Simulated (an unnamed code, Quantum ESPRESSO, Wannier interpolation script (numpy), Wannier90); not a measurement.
# Do two codes agree on the Hall response of TiNb?, part 2 of 2

Aim: run one cell of TiNb through two programs and see how far the Hall conductivities agree.

unnamed code, and Quantum ESPRESSO with Wannier90; PBE, plane waves, spinors with spin–orbit coupling; Wannier interpolation.

So far. Step 4 (Sums over the zone): On the meshes from coarse to fine the spin Hall component z:xy at 100 K reads -48, -61 and -54 (hbar/e) S/cm. The last step changes it by about 13 %, so the sum is not converged. Step 5 (SCF on spinors, Quantum ESPRESSO): The run, held to time reversal, converged; its Fermi energy lies at 15.65 eV on this program's zero.

## 9. Interpolation on dense meshes

Level of this step: Wannier interpolation of PBE plane-wave DFT on spinors with spin-orbit coupling, PseudoDojo norm-conserving fully relativistic potentials; rigid bands, intrinsic parts (Wannier interpolation script (numpy)).

The same sums are made on Wannier90's model.

A script takes Wannier90's subspace and gauge as they are, with no iterations of its own, and reads the exact spin matrices. Pairs of states closer than 0.02 eV are damped in the spin and orbital sums (the key broadening serves the optics alone). Meshes are rounded to multiples of the Wannier mesh, and the results are averaged over the point group, which imposes its zeros and equalities. 

File berry.in:

```
seed = w
model = wannier90
reduce_mesh = true
fermi_energy = 15.64973
temperature = 100
threads = 4
electrons = 9
meshes = 25 25 15  50 50 30  75 75 45
outer_window = 9.51 55.51
frozen_window = 9.51 18.65
broadening = 0.2
```

Command:

```bash
python berry.py berry.in
```

Log:

```text
Wannier interpolation of Berry-phase quantities

 bands 74, functions 36, k-points 75 (5 5 3), neighbours 8
 states in the outer window: 68 to 72; frozen: 10 to 20
 subspace: Omega_I = 31.5582 A^2 [...]; least singular value of the projections 5.63e-02; [...]; share on the trial orbitals 0.9725
 total spread 54.3273 A^2
   n      centre (A)                     spread (A^2)
   1    1.6410    0.0000    2.3230     1.9770
   2    1.6410    0.0000    2.3230     1.9770
   3    1.6410    0.0000    2.3230     2.0314
   4    1.6410    0.0000    2.3230     2.0314
   5    1.6410    0.0000    2.3230     2.0142
   6    1.6410    0.0000    2.3230     2.0142
[...]
sums are averaged over 16 operations of the point group (8 with time reversal)
 Fermi level of the model for 9 electrons at 100 K: 15.6519 eV (+2 meV from the typed one)
 model ready after 6 s

 anomalous Hall conductivity at the Fermi level (S/cm)
   mesh            T = 0: yz          zx          xy    |  T: yz          zx          xy       seconds   points summed
   25   25   15          0.0         0.0         0.0  |         0.0         0.0         0.0       5.9      9375
   50   50   30          0.0         0.0         0.0  |         0.0         0.0         0.0       8.7     13950
   75   75   45          0.0         0.0         0.0  |         0.0         0.0         0.0      23.4     38400
 mesh 25 25 15: spin Hall z:xy x:yz y:zx     -31.0     191.3      41.1; orbital    4187.4    4496.1    3401.9; Nernst   0.000   0.000   0.000
 mesh 50 50 30: spin Hall z:xy x:yz y:zx     -50.3     195.3      28.1; orbital    4206.3    4643.5    3436.5; Nernst   0.000   0.000   0.000
 mesh 75 75 45: spin Hall z:xy x:yz y:zx     -48.8     213.3      54.6; orbital    4220.7    4694.7    3440.2; Nernst   0.000   0.000   0.000
 largest part removed by the averaging on the shifted mesh 25 25 15 (noise of model and mesh): ahc 0, shc 34, ohc 492

 at the Fermi level, T = 100 K: states below 9.000, density of states 3.728 /eV a cell
[...]
plasma energies xx yy zz (eV):    6.881    6.259    6.061
[...]
spin Hall conductivity ((hbar/e) S/cm); rows current, columns field
   x         0.0        0.0        0.0
             0.0        0.0      213.3
             0.0     -207.6        0.0
   y         0.0        0.0      -49.9
             0.0        0.0        0.0
            54.6        0.0        0.0
   z         0.0      -48.8        0.0
            23.7        0.0        0.0
             0.0        0.0        0.0
 orbital (atom-centred) Hall conductivity ((hbar/e) S/cm); rows current, columns field
   x         0.0        0.0        0.0
             0.0        0.0     4694.7
             0.0    -4322.8        0.0
   y         0.0        0.0    -2918.2
             0.0        0.0        0.0
          3440.2        0.0        0.0
   z         0.0     4220.7        0.0
         -4342.7        0.0        0.0
             0.0        0.0        0.0
[...]
done after 44 s
```

Wall time 45 s (4 threads of Arm Neoverse V2, shared host); peak memory 0.4 GiB; 2.9 min of CPU time.

The model follows the run's bands within 1.5 eV of the Fermi energy to 24 meV r.m.s. and 94 meV at worst, inside the 50 and 400 meV that were set as limits.

On the meshes from coarse to fine the spin Hall component z:xy at 100 K reads -31, -50 and -49 (hbar/e) S/cm. The last step changes it by about 3 %.

## 10. The two chains compared

Potentials: norm-conserving in the unnamed code, norm-conserving in Quantum ESPRESSO (the same PseudoDojo files). Cutoffs 910 and 775.5 eV, self-consistent meshes 8×8×5 and 8×8×5, smearing 0.05 and 0.136 eV.

```csv
quantity,unnamed code,Quantum ESPRESSO
spin Hall conductivity ((hbar/e) S/cm),-54,-49
"miss along the path near the Fermi energy, r.m.s. (eV)",0.02421,0.024
```

The runs together, line z:xy. The spin Hall conductivity, z:xy by shift of the Fermi energy, zero at the neutral filling; values in (hbar/e) S/cm:

```csv
shift of the Fermi energy (eV),unnamed code,Quantum ESPRESSO
-1.4,70.3,47.8
-1.2,258,225
-1.0,89.4,132
-0.8,-68,-129
-0.6,-362,-231
-0.4,-94.6,-42
-0.2,-106,-175
0.0,-53.9,-48.8
0.2,-163,-160
0.4,-423,-412
0.6,-209,-193
0.8,-415,-407
1.0,-258,-241
1.2,-200,-194
1.4,-224,-228
```

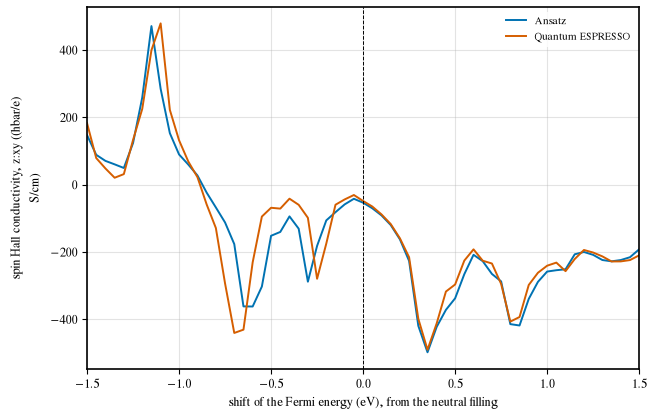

Spin Hall conductivity, z:xy against shift of the Fermi energy.

## 11. What came out

```json
{
 "spin Hall conductivity, the unnamed code": "-54 (hbar/e) S/cm",
 "spin Hall conductivity, Quantum ESPRESSO": "-49 (hbar/e) S/cm"
}
```

The spin Hall conductivities, -54 and -49, differ by 9.3 % of the larger, which lies inside the last mesh step of the sums (6.9), so no difference between the programs is shown. In doubt for the unnamed code: the spin Hall value (not converged in the mesh; on the coarsest mesh the averaging over the point group removed a part that isn't small against it). In doubt for Quantum ESPRESSO: the spin Hall value (not converged in the mesh; on the coarsest mesh the averaging over the point group removed a part that isn't small against it). Over the scan the two curves (z:xy) lie furthest apart at a shift of -0.70 eV (-177 against -441), which is 53 % of the larger curve's peak. Both models are summed by one script on like meshes, so this tests the states and the Wannier functions, not the sum. The spin operators differ too: projected for the unnamed code, exact for Quantum ESPRESSO. postw90, at 0 K, on coarse meshes and at the typed Fermi energy, gives a spin Hall component z:xy of -56.6 on 20×20×12; sums at 0 K on such meshes scatter, so these are rough checks. The orbital Hall values in the logs, 3955 and 4221, rest on different operators (the key l_leaves_out is set in one alone) and can't be compared. Only the intrinsic part is computed; wherever there are carriers, scattering adds side-jump and skew parts of either sign. The cell comes from a database of computed structures and need not be a phase that has been made.

[Logs and program files are shortened in this print: banners, set-up blocks, solver, clock and traceback lines can be left out without a mark of their own.]

[Logs are printed without paths, hosts, clocks, repeated set-up lines and the standing remarks that a program may print on its own settings, such as how far it seeks lower states.]

[Hosts, paths, dates, database ids (printed as entryN), source tags and the programs' standing remarks are cut or masked in the printed files.]

[Where a cell is said to come from a database of computed structures, the database is the Materials Project.]

[Lattice constants of own cells that a recipe calls measured were typed without a cited source.]

[This study's Quantum ESPRESSO runs used version 7.5.]
